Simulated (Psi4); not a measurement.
# C2H4Cl2 (1,1-dichloroethane): HF/3-21G

What is the vertical ionisation energy of C2H4Cl2 (1,1-dichloroethane) at HF/3-21G? The job is set up through an ASE script.

Program for the calculation: Psi4 1.11.

1 further run of the same task is left out (set aside as unsound or not needed).

**What was measured.**

NIST CCCBDB quotes, for the gas: dipole moment 2.06 D.

How close the calculation comes is told below.

### Step 1. The system as given

C2H4Cl2 has 8 atoms, charge 0, and is taken as a singlet. As SMILES, `CC(Cl)Cl`. The coordinates come from a PBE0-D4/def2-TZVP relaxation.

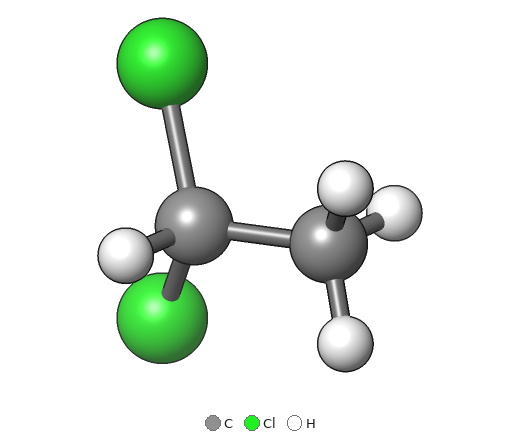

Viewed from a chosen angle; carbon grey, chlorine green, hydrogen white.

### Step 2. Energy and gradient at HF/3-21G

Contents of c2h4cl2.xyz:

```xyz
8
C2H4Cl2
C      0.213020     0.798120    -0.002120
C     -0.185930    -0.645420     0.131760
Cl     1.107800    -1.715690    -0.450970
Cl    -1.697540    -0.967710    -0.745710
H      0.389570     1.047800    -1.048450
H     -0.583060     1.435840     0.385990
H      1.127130     0.979860     0.565730
H     -0.370980    -0.932790     1.163760
```

Contents of c2h4cl2_ase.py:

```python
import numpy as np
from ase.calculators.psi4 import Psi4
from ase.io import read

a = read('c2h4cl2.xyz')
calc = Psi4(atoms=a, method='hf', basis='3-21G', memory='2200MB', num_threads=1, charge=0, multiplicity=1, label='calc', reference='rhf')
calc.psi4.set_options({'puream': True, 'e_convergence': 1e-09, 'd_convergence': 1e-08, 'scf_type': 'pk'})
a.calc = calc

forces = a.get_forces()
print(f'energy: {a.get_potential_energy():.6f} eV')
print('forces / eV A^-1')
print(np.round(forces, 5))
```

Command:

```bash
$ python c2h4cl2_ase.py
```

calc.dat:

```text
gradient() will perform analytic gradient computation.

   => Loading Basis Set <=

    Name: 3-21G
    Role: ORBITAL
    Keyword: BASIS

         ---------------------------------------------------------
                                   SCF
                              RHF Reference
                        1 Threads,   2098 MiB Core
         ---------------------------------------------------------

  ==> Geometry <==

    Molecular point group: c1
    Full point group: C1

    Geometry (in Angstrom), charge = 0, multiplicity = 1:

       Center              X                  Y                   Z               Mass
    ------------   -----------------  -----------------  -----------------  -----------------
         C            0.414414188384     1.711189454462     0.398164425529    12.000000000000
         C            0.015464188384     0.267649454462     0.532044425529    12.000000000000
         CL           1.309194188384    -0.802620545538    -0.050685574471    34.968852682000
         CL          -1.496145811616    -0.054640545538    -0.345425574471    34.968852682000
         H            0.590964188384     1.960869454462    -0.648165574471     1.007825032230
         H           -0.381665811616     2.348909454462     0.786274425529     1.007825032230
         H            1.328524188384     1.892929454462     0.966014425529     1.007825032230
         H           -0.169585811616    -0.019720545538     1.564044425529     1.007825032230

  Running in c1 symmetry.

  Rotational constants: A =      0.21675  B =      0.10726  C =      0.07607 [cm^-1]
  Rotational constants: A =   6497.90594  B =   3215.72129  C =   2280.47739 [MHz]
  Nuclear repulsion =  209.822857765772625

  Charge       = 0
  Multiplicity = 1
  Electrons    = 50
  Nalpha       = 25
  Nbeta        = 25

  ==> Algorithm <==

  SCF Algorithm Type is PK.
  DIIS enabled.
  MOM disabled.
  Fractional occupation disabled.
  Guess Type is SAD.
  Energy threshold   = 1.00e-09
  Density threshold  = 1.00e-08
  Integral threshold = 1.00e-12

  ==> Primary Basis <==

  Basis Set: 3-21G
    Blend: 3-21G
    Number of shells: 32
    Number of basis functions: 52
    Number of Cartesian functions: 52
    Spherical Harmonics?: true
    Max angular momentum: 1

  ==> Integral Setup <==

  Using in-core PK algorithm.
   Calculation information:
      Number of atoms:                   8
      Number of AO shells:              32
      Number of primitives:             60
      Number of atomic orbitals:        52
      Number of basis functions:        52

      Integral cutoff                 1.00e-12
      Number of threads:                 1

  Performing in-core PK
  Using 1900262 doubles for integral storage.
  We computed 121934 shell quartets total.
  Whereas there are 139656 unique shell quartets.

  ==> DiskJK: Disk-Based J/K Matrices <==

    J tasked:                  Yes
    K tasked:                  Yes
    wK tasked:                  No
    Memory [MiB]:             1573
    Schwarz Cutoff:          1E-12

  Minimum eigenvalue in the overlap matrix is 1.7408582159E-02.
  Reciprocal condition number of the overlap matrix is 3.9481709913E-03.
    Using symmetric orthogonalization.

  ==> Pre-Iterations <==

  SCF Guess: Superposition of Atomic Densities via on-the-fly atomic UHF (no occupation information).

   -------------------------
    Irrep   Nso     Nmo
   -------------------------
     A         52      52
   -------------------------
    Total      52      52
   -------------------------

  ==> Iterations <==

                        Total Energy        Delta E     RMS |[F,P]|

   @RHF iter SAD:  -991.90751739046686   -9.91908e+02   0.00000e+00
   @RHF iter   1:  -992.15035065859820   -2.42833e-01   5.92423e-03 DIIS/ADIIS
   @RHF iter   2:  -992.20270499250205   -5.23543e-02   2.87391e-03 DIIS/ADIIS
   @RHF iter   3:  -992.21338264657766   -1.06777e-02   4.38896e-04 DIIS/ADIIS
   @RHF iter   4:  -992.21387889245671   -4.96246e-04   1.20851e-04 DIIS/ADIIS
   @RHF iter   5:  -992.21391231836049   -3.34259e-05   2.95816e-05 DIIS
   @RHF iter   6:  -992.21391477729821   -2.45894e-06   5.45501e-06 DIIS
   @RHF iter   7:  -992.21391487938820   -1.02090e-07   1.53216e-06 DIIS
   @RHF iter   8:  -992.21391488866971   -9.28151e-09   3.11006e-07 DIIS
   @RHF iter   9:  -992.21391488910979   -4.40082e-10   5.78833e-08 DIIS
   @RHF iter  10:  -992.21391488912661   -1.68257e-11   1.05628e-08 DIIS
   @RHF iter  11:  -992.21391488912843   -1.81899e-12   2.05183e-09 DIIS
  Energy and wave function converged.

  ==> Post-Iterations <==

    Orbital Energies [Eh]
    ---------------------

    Doubly Occupied:

       1A   -104.113090     2A   -104.112875     3A    -11.323340
       4A    -11.201343     5A    -10.509239     6A    -10.508501
       7A     -7.972757     8A     -7.972655     9A     -7.968123
      10A     -7.968002    11A     -7.967971    12A     -7.967897
      13A     -1.223554    14A     -1.101425    15A     -1.020462
      16A     -0.844524    17A     -0.681376    18A     -0.637345
      19A     -0.610884    20A     -0.555701    21A     -0.534071
      22A     -0.468837    23A     -0.466969    24A     -0.447443
      25A     -0.443231

    Virtual:

      26A      0.161165    27A      0.205096    28A      0.255786
      29A      0.295547    30A      0.325380    31A      0.332528
      32A      0.370120    33A      0.652741    34A      0.714251
      35A      0.768465    36A      0.779469    37A      0.780270
      38A      0.814668    39A      0.825511    40A      0.920765
      41A      0.949447    42A      0.989725    43A      1.054587
      44A      1.066310    45A      1.134175    46A      1.190863
      47A      1.313641    48A      1.331102    49A      1.332650
      50A      1.368572    51A      1.926187    52A      2.244315

    Final Occupation by Irrep:
              A
    DOCC [    25 ]
    NA   [    25 ]
    NB   [    25 ]

  @RHF Final Energy:  -992.21391488912843

   => Energetics <=

    Nuclear Repulsion Energy =            209.8228577657726248
    One-Electron Energy =               -1786.8303137120801694
    Two-Electron Energy =                 584.7935410571791408
    Total Energy =                       -992.2139148891284322

Computation Completed

Properties will be evaluated at   0.000000,   0.000000,   0.000000 [a0]

Properties computed using the SCF density matrix

 Multipole Moments:

 ------------------------------------------------------------------------------------
     Multipole            Electronic (a.u.)      Nuclear  (a.u.)        Total (a.u.)
 ------------------------------------------------------------------------------------

 L = 1.  Multiply by 2.5417464519 to convert [e a0] to [Debye]
 Dipole X            :         -1.3069617            1.4538219            0.1468602
 Dipole Y            :         -5.7624147            6.5811276            0.8187128
 Dipole Z            :         -2.1840346            2.8639390            0.6799044
 Magnitude           :                                                    1.0743038

 ------------------------------------------------------------------------------------

	total time  =          1 seconds =       0.02 minutes

         ------------------------------------------------------------
                                   SCF GRAD
         ------------------------------------------------------------

  ==> Geometry <==

    Molecular point group: c1
    Full point group: C1

    Geometry (in Angstrom), charge = 0, multiplicity = 1:

       Center              X                  Y                   Z               Mass
    ------------   -----------------  -----------------  -----------------  -----------------
         C            0.414414188384     1.711189454462     0.398164425529    12.000000000000
         C            0.015464188384     0.267649454462     0.532044425529    12.000000000000
         CL           1.309194188384    -0.802620545538    -0.050685574471    34.968852682000
         CL          -1.496145811616    -0.054640545538    -0.345425574471    34.968852682000
         H            0.590964188384     1.960869454462    -0.648165574471     1.007825032230
         H           -0.381665811616     2.348909454462     0.786274425529     1.007825032230
         H            1.328524188384     1.892929454462     0.966014425529     1.007825032230
         H           -0.169585811616    -0.019720545538     1.564044425529     1.007825032230

  Nuclear repulsion =  209.822857765772625

  ==> Basis Set <==

  Basis Set: 3-21G
    Blend: 3-21G
    Number of shells: 32
    Number of basis functions: 52
    Number of Cartesian functions: 52
    Spherical Harmonics?: true
    Max angular momentum: 1

  ==> DirectJKGrad: Integral-Direct SCF Gradients <==

    Gradient:                    1
    J tasked:                  Yes
    K tasked:                  Yes
    wK tasked:                  No
    Integrals threads:           1
    Schwarz Cutoff:          1E-12

  -Total Gradient:
     Atom            X                  Y                   Z
    ------   -----------------  -----------------  -----------------
       1       -0.003353392233    -0.012386983906     0.000412611327
       2        0.000043786120    -0.016725082160    -0.042852652809
       3       -0.028414290320     0.022699665971     0.013108194690
       4        0.032742327602     0.006394270011     0.019534372959
       5        0.000990301455     0.001302041747    -0.006106355132
       6       -0.005044429525     0.003164469614     0.002290103699
       7        0.005398260233     0.000382297694     0.003389527115
       8       -0.002362563360    -0.004830678983     0.010224198149

	total time  =          1 seconds =       0.02 minutes
```

On the terminal:

```text
energy: -26999.515857 eV
forces / eV A^-1
[[ 0.17244  0.63696 -0.02122]
 [-0.00225  0.86004  2.20357]
 [ 1.46112 -1.16726 -0.67405]
 [-1.68368 -0.32881 -1.0045 ]
 [-0.05092 -0.06695  0.314  ]
 [ 0.25939 -0.16272 -0.11776]
 [-0.27759 -0.01966 -0.1743 ]
 [ 0.12149  0.2484  -0.52575]]
```

It took 5.1 s on 1 thread of AMD EPYC 7R43 (Zen 3), shared host; peak memory 0.2 GiB.

[end of part 1 of 2]
